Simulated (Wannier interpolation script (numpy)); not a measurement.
# TaRu: orbital against spin Hall effect

TaRu (space group Pm3̄m, No. 221); a = 3.187 Å. The run is a PBE calculation with spin–orbit coupling in the unnamed code; Wannier functions (4 × 4 × 4 k-points) carry it to the 80 × 80 × 80 points of the sum, with Fermi occupations at 200 K. Both curves are the component with angular momentum along z, current along x and field along y. The orbital current counts angular momentum about the atoms, in d and f shells and in the p shells of p-block atoms. Counting the metals' outer p shells too can change it greatly.

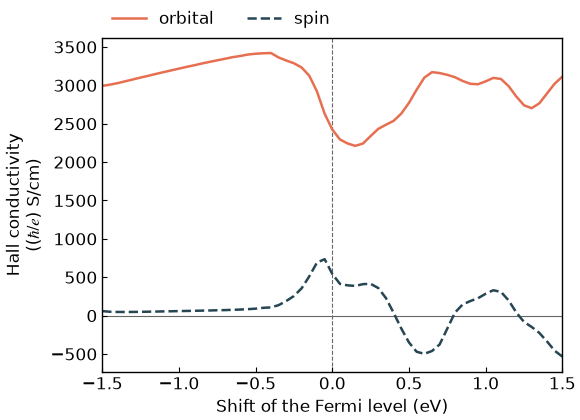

At the Fermi level the orbital Hall conductivity is 2420 (ħ/e) S/cm and the spin Hall conductivity 543 (ħ/e) S/cm. The orbital part is 4.5 times as large and has the same sign. Over the range shown the spin curve changes sign at about +0.40, +0.80 and +1.20 eV and the orbital one doesn't. The bands are held fixed while the Fermi level moves. What impurities add to the effect isn't part of this sum. Whether TaRu has this structure at room temperature isn't tested here.

Cost of the run (Wannier interpolation script, sums over meshes up to 80×80×80, PBE, spin-orbit, TaRu, 2 atoms, k-mesh 4×4×4, cutoff 910 eV): 47 s of wall time on 2 threads of Intel Xeon 6975P-C (Granite Rapids), shared host. The earlier runs whose files it reads are not counted.
